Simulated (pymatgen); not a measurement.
# Ba₂CdB₂O₆ seen with X-rays and with neutrons

Ba₂CdB₂O₆ (space group C2/m, No. 12), with a = 9.804 Å, b = 5.404 Å, c = 6.767 Å and β = 117.9° (computed by DFT). Both patterns were computed from this one structure by kinematic theory, for Mo Kα radiation (0.7107 Å) and neutrons of 2.52 Å (nuclear scattering alone). The axis d doesn’t depend on the wavelength, so lines of the same planes stand at the same place.

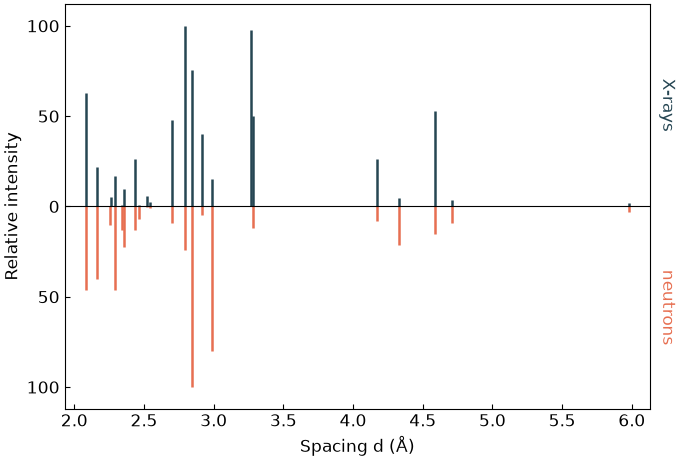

In the range that both cover, (311̄) (d = 2.796 Å) is the strongest line with X-rays and (112̄) (d = 2.848 Å) with neutrons. (002) goes from 15 % with X-rays to 80 % with neutrons. (311̄) goes from 100 % with X-rays to 24 % with neutrons. X-rays scatter from electrons, so Ba with 56 of them outweighs B with 5, and the atoms' scattering falls off towards small d. Neutrons scatter from nuclei, without such a fall-off, and with scattering lengths that have nothing to do with the number of electrons: 5.1 fm for Ba, 4.9 fm for Cd, 5.8 fm for O and 5.3 fm for B. The X-ray pattern was computed with B factors of 0.3 to 0.4 Å², the neutron pattern with the atoms at rest. Both patterns are scaled to their strongest line in the range shown; lines under about 0.5 % are missing. Whether Ba₂CdB₂O₆ takes this structure at room conditions isn't tested here.

Run times and hardware (pymatgen, Ba2CdB2O6), all on 1 thread of AMD EPYC 7R43 (Zen 3), shared host:

| run | wall time |
| --- | --- |
| X-ray powder pattern | 3.6 s |
| neutron powder pattern | 2.5 s |
